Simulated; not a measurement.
# CrAuS₂: what the fields show

```cif
data_structure
_symmetry_space_group_name_H-M 'P 1'
_symmetry_Int_Tables_number 1
_cell_length_a 3.5412
_cell_length_b 3.5412
_cell_length_c 21.3241
_cell_angle_alpha 90.000
_cell_angle_beta 90.000
_cell_angle_gamma 120.000
_cell_volume 231.59
loop_
_atom_site_label
_atom_site_type_symbol
_atom_site_fract_x
_atom_site_fract_y
_atom_site_fract_z
_atom_site_occupancy
Au1 Au 0.00000 0.00000 0.00000 1
Au2 Au 0.66667 0.33333 0.33333 1
Au3 Au 0.33333 0.66667 0.66667 1
Cr1 Cr 0.33333 0.66667 0.16667 1
Cr2 Cr 0.00000 0.00000 0.50000 1
Cr3 Cr 0.66667 0.33333 0.83333 1
S1 S 0.00000 0.00000 0.10768 1
S2 S 0.66667 0.33333 0.44101 1
S3 S 0.33333 0.66667 0.77435 1
S4 S 0.66667 0.33333 0.22565 1
S5 S 0.33333 0.66667 0.55899 1
S6 S 0.00000 0.00000 0.89232 1
```

Space group R-3m; a structure from a database of computed crystals, not necessarily the ambient phase; spin-polarised.

Level of theory: Kohn-Sham DFT of a periodic cell, PBE, built-in PAW.

Core electrons are frozen (PAW), and the valence fields are smoothed inside the atomic spheres.

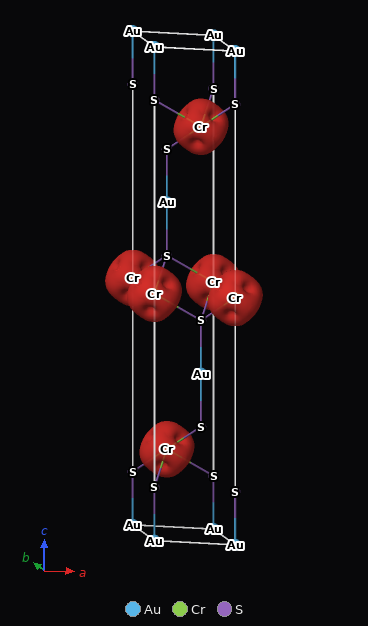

Figure 1. Isosurface of the magnetisation density (up minus down) at +0.08 e/Å³ (red), seen slightly off an axis. Sticks mark near contacts.

Describe the spin distribution.

The spin density sits on Cr: +2.7 μB (×3) in one cell of 12 atoms: parallel moments, as they must be, since the calculation's own cell holds one magnetic site. The cell of the calculation (4 atoms) carries 3.0 μB of net spin moment.

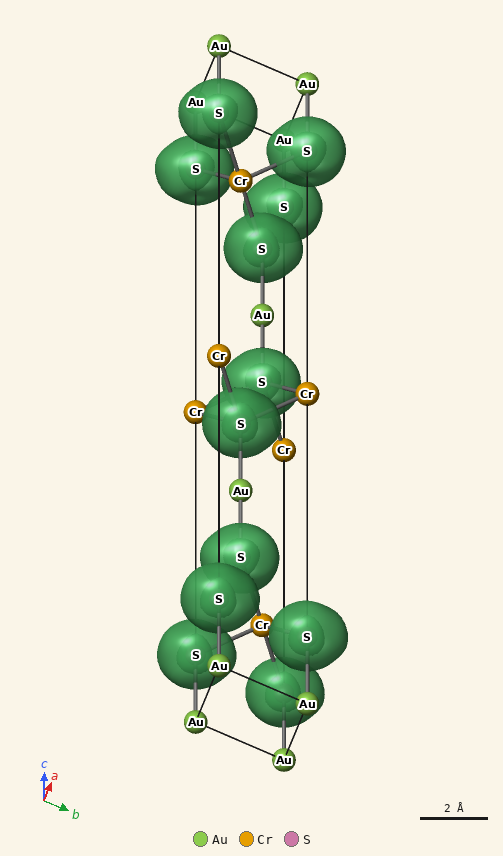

Figure 2. Isosurface of the ELF at 0.7 (green), seen at an oblique angle. Only the valence region is drawn (cores and ρ < 0.01 e/Å³ removed). Sticks mark near contacts.

What do the ELF domains correspond to?

At this value the surface marks out six regions wrapped around S (the valence shell of each), counted in one cell of 12 atoms. Regions shared between cells count once. Along the contacts the grid gives the following. Au–S (2.30 Å): the ELF peaks at about 0.85 in the valence shell of S, 0.7 Å from its nucleus, and is about 0.40 at the midpoint. Cr–S (2.40 Å): the ELF peaks at about 0.90 in the valence shell of S, 0.8 Å from its nucleus, and is about 0.55 at the midpoint.

Does the calculation make it a metal, or give it a gap?

It is gapped, with a Kohn–Sham gap of 0.64 eV on the k-point mesh (the band edges may lie off the mesh, which would make the gap smaller).

Cost: the PBE single point behind this (4 atoms in its input) took 11 s of wall time on 2 threads of Intel Xeon Platinum 8488C (Sapphire Rapids), with a peak memory of 0.64 GiB. Launch command: `dft run input.yaml --threads 2 --pin off --max-ram 5632MiB --backend cpu --events-out ev --progress --plain --runs-dir out`. The host was shared, so the time is rough. The program was a development build.
